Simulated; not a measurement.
**AgO+ (triplet): one geometry, many settings**

Aim: run AgO+ (triplet) at one geometry under a spread of methods and options, and see what each costs and gives.

Program: an electronic-structure code, Gaussian basis. Level of theory: the settings change from run to run. These are calculated values, not measurements.

12 further runs of the same task are left out: 5 for a known fault of the program, 1 that didn't finish, 6 set aside as unsound or not needed.

## (1) The geometry

The geometry is a PBE0/def2-TZVP stationary point (not a proven minimum) of the parent state, kept for this charge and spin. No spin-orbit coupling is included. Elements past krypton take def2 core potentials.

2 atoms, charge 1, spin multiplicity 3.

Atoms are counted from 1 here; the program's logs count them from 0.

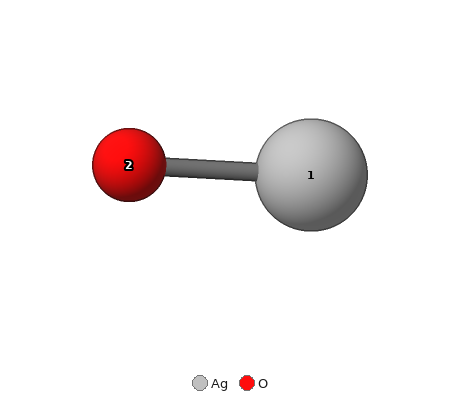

The structure; silver light grey, oxygen red; atoms are numbered from 1 in the order of the file.

Coordinates:

```
Ag    0.0000    0.0000    0.0000
O     0.0000    0.0000    1.9574
```

## (2) HF/def2-SVP

The input, in.yaml:

```yaml
crystal:
  periodic: [false, false, false]
  atoms:
    - {symbol: Ag, position_ang: [0.000000, 0.000000, 0.000000]}
    - {symbol: O, position_ang: [0.000000, 0.000000, 1.957400]}
basis:
  gaussian: {orbitals: def2-SVP}
total_charge: 1
magnetization: {spin_polarized: false, initial_magnetization: 2}
hamiltonian: {xc: hf}
output: {forces: true, orbitals: {seedname: orbitals}}
```

Run with:

```console
$ dft run in.yaml --threads 1 --pin off --events-out ev --progress --plain --max-ram 2393MiB
```

Output:

```text
Functional definition: HF
  name "HF"
  cite "Fock, Z. Phys. 61, 126 (1930) doi:10.1007/BF01340294"
  parent pbe
  exchange = exact_x
  correlation = 0
454 factors; integrals over basis functions are off by at most 6.5e-4 eV
mean field evaluation 1: about -5997.4907 eV, gradient 3.8e1 eV
mean field evaluation 2: about -5997.6161 eV, gradient 3.8e1 eV
mean field evaluation 4: about -6001.0929 eV, gradient 6.3e0 eV
mean field evaluation 8: about -6001.2670 eV, gradient 3.0e-1 eV
mean field evaluation 16: about -5979.8544 eV, gradient 5.3e1 eV
mean field evaluation 32: about -6000.7887 eV, gradient 1.0e1 eV
mean field evaluation 64: about -6001.2247 eV, gradient 6.8e-1 eV
mean field evaluation 96: about -6000.8460 eV, gradient 1.2e0 eV
mean field evaluation 128: about -6001.1070 eV, gradient 1.3e0 eV
mean field -6001.26760164 eV, -220.5425165550 hartree, gradient 2.1e-5 eV, S^2 2.000000; 4 other end points of the search recorded, 0 dependent functions left out
the calculation of the forces begins
reference -6001.26760164 eV, -220.5425165550 hartree; 14, 12 occupied and 31, 33 virtual orbitals, 454 factors
Total energy: -6001.26760164 eV, -220.5425165550 hartree
Atom 0 at     0.000000     0.000000     0.000000 Å, force    -0.000000     0.000000    -4.727275 eV/Å
Atom 1 at     0.000000     0.000000     1.957400 Å, force     0.000000    -0.000000     4.727275 eV/Å
Dipole moment:    -0.000000     0.000000    -0.145552 e Å
```

Run time: 1.9 s. Hardware: 1 thread of AMD EPYC, shared host.

## (3) MP2 on UHF/def2-SVP

The input, in.yaml:

```yaml
crystal:
  periodic: [false, false, false]
  atoms:
    - {symbol: Ag, position_ang: [0.000000, 0.000000, 0.000000]}
    - {symbol: O, position_ang: [0.000000, 0.000000, 1.957400]}
basis:
  gaussian: {orbitals: def2-SVP}
total_charge: 1
magnetization: {spin_polarized: true, initial_magnetization: 2}
correlation: {method: mp2, electrons: all}
output: {forces: true}
```

Launched as before.

Output:

```text
Functional definition: HF
  name "HF"
  cite "Fock, Z. Phys. 61, 126 (1930) doi:10.1007/BF01340294"
  parent pbe
  exchange = exact_x
  correlation = 0
454 factors; integrals over basis functions are off by at most 6.5e-4 eV
mean field evaluation 1: about -5997.6480 eV, gradient 2.8e1 eV
mean field evaluation 2: about -5997.7789 eV, gradient 2.8e1 eV
mean field evaluation 4: about -6001.3614 eV, gradient 2.3e0 eV
mean field evaluation 8: about -6001.4514 eV, gradient 2.4e-1 eV
mean field evaluation 16: about -6001.1025 eV, gradient 5.8e0 eV
mean field evaluation 32: about -6001.4510 eV, gradient 7.3e-2 eV
mean field evaluation 64: about -6001.0390 eV, gradient 1.9e-6 eV
mean field -6001.45220782 eV, -220.5493007071 hartree, gradient 2.6e-6 eV, S^2 2.013375; 7 other end points of the search recorded, 0 dependent functions left out
reference -6001.45220782 eV, -220.5493007071 hartree; 14, 12 occupied and 31, 33 virtual orbitals, 454 factors
second order -11.24592967 eV of doubles, -0.00000000 eV of singles
the calculation of the forces begins
Total energy: -6012.69813749 eV, -220.9625809997 hartree
Atom 0 at     0.000000     0.000000     0.000000 Å, force     0.000000    -0.000000    -3.281786 eV/Å
Atom 1 at     0.000000     0.000000     1.957400 Å, force    -0.000000    -0.000000     3.281786 eV/Å
Dipole moment:    -0.000000     0.000000    -0.150476 e Å
```

Run time: 2.9 s. Hardware: 1 thread of AMD EPYC, shared host.

From the report: ⟨S²⟩ of the determinant 2.013 (pure triplet: 2.00).

## (4) BCCD(T) on ROHF/def2-SVP

The input, in.yaml:

```yaml
crystal:
  periodic: [false, false, false]
  atoms:
    - {symbol: Ag, position_ang: [0.000000, 0.000000, 0.000000]}
    - {symbol: O, position_ang: [0.000000, 0.000000, 1.957400]}
basis:
  gaussian: {orbitals: def2-SVP, point_charges: [{charge: -1.00, position_ang: [4.252, -0.868, 0.104]}]}
total_charge: 1
magnetization: {spin_polarized: false, initial_magnetization: 2}
correlation: {method: bccd_t, electrons: outside_noble_gas}
```

The command is unchanged.

Output:

```text
Functional definition: HF
  name "HF"
  cite "Fock, Z. Phys. 61, 126 (1930) doi:10.1007/BF01340294"
  parent pbe
  exchange = exact_x
  correlation = 0
454 factors; integrals over basis functions are off by at most 6.5e-4 eV
mean field evaluation 1: about -6000.8496 eV, gradient 3.8e1 eV
mean field evaluation 2: about -6000.9749 eV, gradient 3.8e1 eV
mean field evaluation 4: about -6004.4140 eV, gradient 6.2e0 eV
mean field evaluation 8: about -6004.5810 eV, gradient 2.9e-1 eV
mean field evaluation 16: about -5993.1711 eV, gradient 5.1e1 eV
mean field evaluation 32: about -5999.2549 eV, gradient 1.9e1 eV
mean field evaluation 64: about -6004.1879 eV, gradient 3.9e-3 eV
mean field evaluation 96: about -6001.2156 eV, gradient 3.3e1 eV
mean field evaluation 128: about -5993.7148 eV, gradient 4.6e1 eV
mean field evaluation 160: about -6003.0046 eV, gradient 1.8e1 eV
mean field evaluation 192: about -6004.1474 eV, gradient 8.8e-3 eV
mean field evaluation 224: about -5995.9544 eV, gradient 4.0e1 eV
mean field evaluation 256: about -6004.1492 eV, gradient 5.4e-2 eV
mean field evaluation 288: about -5999.8321 eV, gradient 7.7e0 eV
mean field evaluation 320: about -5998.9018 eV, gradient 2.3e1 eV
mean field evaluation 352: about -6004.5814 eV, gradient 6.8e-2 eV
mean field evaluation 384: about -5999.5322 eV, gradient 1.8e-2 eV
mean field evaluation 416: about -6004.5807 eV, gradient 2.7e-1 eV
mean field evaluation 448: about -6004.0278 eV, gradient 7.2e-1 eV
mean field -6004.58170276 eV, -220.6643075247 hartree, gradient 2.7e-6 eV, S^2 2.000000; 12 other end points of the search recorded, 0 dependent functions left out
mean field evaluation 480: about -6004.7651 eV, gradient 7.7e-2 eV
determinant -6004.58170276 eV, -220.6643075247 hartree, with singles and doubles -6013.87943203 eV, -221.0059927732 hartree
determinant -6004.18786904 eV, -220.6498344025 hartree, with singles and doubles -6013.49599012 eV, -220.9919015430 hartree
determinant -6004.14739553 eV, -220.6483470284 hartree, with singles and doubles -6013.45374952 eV, -220.9903492295 hartree
determinant -6004.58170276 eV, -220.6643075247 hartree, with singles and doubles -6013.88358883 eV, -221.0061455328 hartree
determinant -6004.18786904 eV, -220.6498344025 hartree, with singles and doubles -6013.50041765 eV, -220.9920642516 hartree
determinant -6004.14739553 eV, -220.6483470284 hartree, with singles and doubles -6013.45787158 eV, -220.9905007122 hartree
mean field evaluation 512: about -6004.5806 eV, gradient 5.0e-1 eV
5 core orbitals not correlated: weight in the atoms' cores, before any rotation towards them, 1.000 or more for the frozen orbitals, at most 0.000 for the correlated occupied ones
reference -6004.58170276 eV, -220.6643075247 hartree; 9, 7 occupied and 31, 33 virtual orbitals, 454 factors
second order -8.87967929 eV of doubles, -0.12088735 eV of singles
cycle   1  -9.27436635 eV  change    2.8e-2 eV  update   1.1e-2
cycle   2  -9.27989770 eV  change   -5.5e-3 eV  update   2.4e-3
cycle   3  -9.27802596 eV  change    1.9e-3 eV  update   1.4e-3
cycle   4  -9.27751156 eV  change    5.1e-4 eV  update   6.0e-4
cycle   5  -9.27747134 eV  change    4.0e-5 eV  update   2.6e-4
cycle   6  -9.27756746 eV  change   -9.6e-5 eV  update   1.3e-4
cycle   7  -9.27749988 eV  change    6.8e-5 eV  update   6.1e-5
cycle   8  -9.27750310 eV  change   -3.2e-6 eV  update   2.7e-5
cycle   9  -9.27750505 eV  change   -2.0e-6 eV  update   1.1e-5
perturbative correction -0.21995689 eV, -0.0080832667 hartree
Total energy: -6014.07916470 eV, -221.0133328136 hartree
```

Run time: 18 s. Hardware: 1 thread of AMD EPYC, shared host.

From the report: correlation -9.4975 eV; largest double amplitude 0.02.

## (5) CCSD(T)/def2-SVP

The input, in.yaml:

```yaml
crystal:
  periodic: [false, false, false]
  atoms:
    - {symbol: Ag, position_ang: [0.000000, 0.000000, 0.000000]}
    - {symbol: O, position_ang: [0.000000, 0.000000, 1.957400]}
basis:
  gaussian: {orbitals: def2-SVP}
total_charge: 1
magnetization: {spin_polarized: true, initial_magnetization: 2}
hamiltonian: {xc: {name: PBE}}
correlation: {method: ccsd_t, electrons: all, diis_vectors: 1}
scf: {omitted_lower_state_checks: [cluster_reference]}
```

The command is unchanged.

Output:

```text
Functional definition: PBE
  name "PBE"
  cite "Perdew, Burke & Ernzerhof, Phys. Rev. Lett. 77, 3865 (1996) doi:10.1103/PhysRevLett.77.3865"
  parent pbe
  parameter kappa = 0.804
  parameter beta = 0.06672455060314922
  exchange = pbe_x(kappa = kappa, mu = beta*pi^2/3)
  correlation = pbe_c(beta = beta)
these checks for a lower state are left out or cut short: cluster_reference
454 factors; integrals over basis functions are off by at most 6.5e-4 eV
mean field evaluation 1: about -6023.7827 eV, gradient 3.7e1 eV
mean field evaluation 2: about -6023.7809 eV, gradient 3.7e1 eV
mean field evaluation 4: about -5994.8760 eV, gradient 8.0e1 eV
mean field evaluation 8: about -6029.8323 eV, gradient 8.5e0 eV
mean field evaluation 16: about -6030.1974 eV, gradient 6.7e-4 eV
mean field evaluation 32: about -6029.7450 eV, gradient 2.0e-6 eV
mean field evaluation 64: about -6028.3957 eV, gradient 1.6e1 eV
mean field evaluation 96: about -6011.8850 eV, gradient 3.8e1 eV
mean field evaluation 128: about -6025.3909 eV, gradient 2.9e-1 eV
mean field -6030.19735278 eV, -221.6056653002 hartree, gradient 3.3e-6 eV, S^2 2.009587; 7 other end points of the search recorded, 0 dependent functions left out
reference -5999.56391186 eV, -220.4799071102 hartree; 14, 12 occupied and 31, 33 virtual orbitals, 454 factors
second order -12.97684205 eV of doubles, -1.22075181 eV of singles
cycle   1  -12.29033879 eV  change     1.9e0 eV  update   1.9e-1
cycle   2  -13.01199755 eV  change   -7.2e-1 eV  update   1.3e-1
cycle   3  -13.10063533 eV  change   -8.9e-2 eV  update   2.0e-2
cycle   4  -13.16932039 eV  change   -6.9e-2 eV  update   1.6e-2
cycle   5  -13.15377571 eV  change    1.6e-2 eV  update   7.9e-3
cycle   6  -13.16692629 eV  change   -1.3e-2 eV  update   8.5e-3
cycle   7  -13.17123795 eV  change   -4.3e-3 eV  update   6.2e-3
cycle   8  -13.20453113 eV  change   -3.3e-2 eV  update   5.1e-3
cycle   9  -13.18809332 eV  change    1.6e-2 eV  update   2.2e-3
cycle  10  -13.19205653 eV  change   -4.0e-3 eV  update   1.7e-3
cycle  11  -13.19484561 eV  change   -2.8e-3 eV  update   9.1e-4
cycle  12  -13.19641257 eV  change   -1.6e-3 eV  update   2.9e-4
cycle  13  -13.19604746 eV  change    3.7e-4 eV  update   7.6e-5
cycle  14  -13.19606437 eV  change   -1.7e-5 eV  update   3.7e-5
cycle  15  -13.19596898 eV  change    9.5e-5 eV  update   2.6e-5
cycle  16  -13.19604262 eV  change   -7.4e-5 eV  update   1.4e-5
cycle  17  -13.19601014 eV  change    3.2e-5 eV  update   8.7e-6
perturbative correction -0.40459016 eV, -0.0148684141 hartree
Total energy: -6013.16451216 eV, -220.9797199526 hartree
Checks for a lower state left out: cluster_reference
```

Wall time 13 s (1 thread of AMD EPYC, shared host).

From the report: ⟨S²⟩ of the determinant 2.010 (pure triplet: 2.00); correlation -13.6006 eV; T1 0.033; largest double amplitude 0.02. The orbitals are Kohn-Sham ones, so correlation energy and T1 don't compare with those on Hartree-Fock orbitals.

## (6) CISD/def2-SVP

The input, in.yaml:

```yaml
crystal:
  periodic: [false, false, false]
  atoms:
    - {symbol: Ag, position_ang: [0.000000, 0.000000, 0.000000]}
    - {symbol: O, position_ang: [0.000000, 0.000000, 1.957400]}
basis:
  gaussian: {orbitals: def2-SVP}
total_charge: 1
magnetization: {spin_polarized: false, initial_magnetization: 2}
correlation: {active_space: {ras: {orbitals: [7, 2, 31], electrons: 16, max_holes: 2, max_particles: 2}, fixed_orbitals: true}}
scf: {lower_state_search: off}
output: {forces: true}
```

The command is unchanged.

Output:

```text
Functional definition: HF
  name "HF"
  cite "Fock, Z. Phys. 61, 126 (1930) doi:10.1007/BF01340294"
  parent pbe
  exchange = exact_x
  correlation = 0
these checks for a lower state are left out or cut short: starts, cluster_reference, orbital_swaps, neighbouring_geometries, increment
454 factors; integrals over basis functions are off by at most 6.5e-4 eV
mean field evaluation 1: about -5997.4907 eV, gradient 3.8e1 eV
mean field evaluation 2: about -5997.6161 eV, gradient 3.8e1 eV
mean field evaluation 4: about -6001.0929 eV, gradient 6.3e0 eV
mean field evaluation 8: about -6001.2670 eV, gradient 3.0e-1 eV
mean field evaluation 16: about -6001.2676 eV, gradient 1.6e-6 eV
mean field -6001.26760164 eV, -220.5425165550 hartree, gradient 1.6e-6 eV, S^2 2.000000; 0 other end points of the search recorded, 0 dependent functions left out
reference -6001.26760164 eV, -220.5425165550 hartree; 14, 12 occupied and 31, 33 virtual orbitals, 454 factors
state -6009.97084819 eV, -220.8623549663 hartree
the calculation of the forces begins
Total energy: -6009.97084819 eV, -220.8623549663 hartree
Atom 0 at     0.000000     0.000000     0.000000 Å, force     0.000000    -0.000000    -3.732911 eV/Å
Atom 1 at     0.000000     0.000000     1.957400 Å, force    -0.000000     0.000000     3.732911 eV/Å
Dipole moment:    -0.000000     0.000000    -0.155318 e Å
Checks for a lower state left out: starts, cluster_reference, orbital_swaps, neighbouring_geometries, increment
```

Wall time 42 s (1 thread of AMD EPYC, shared host).

From the report: 101,594 determinants.

## (7) The runs in one table

Where basis and cores are those of an earlier UCCSDT(Q)/def2-SVP run (-6010.7843 eV), and the state is the same kind, the miss against it is given.

| level | correlated | functions | energy (eV) | from UCCSDT(Q) (meV) | time |
| --- | --- | --- | --- | --- | --- |
| HF/def2-SVP |  | 45 | -6001.2676 | 9516.7 | 1.9 s |
| MP2 on UHF/def2-SVP | all | 45 | -6012.6981 |  | 2.9 s |
| BCCD(T) on ROHF/def2-SVP (beside a point charge) | outside noble gas | 45 | -6014.0792 |  | 18 s |
| CCSD(T)/def2-SVP (on PBE orbitals) | all | 45 | -6013.1645 |  | 13 s |
| CISD/def2-SVP | outside noble gas | 45 | -6009.9708 | 813.4 | 42 s |

## (8) Results

| quantity | value |
| --- | --- |
| runs | 5 |
| quickest | HF/def2-SVP, 1.9 s |
| slowest | CISD/def2-SVP, 42 s |

In words: Total energies in different bases, with other cores or another treatment of relativity can't be set against each other. CISD/def2-SVP took 22 times as long as HF/def2-SVP; the jobs differ in more than the method. Hartree-Fock, CASSCF and CASCI lack dynamic correlation by design.
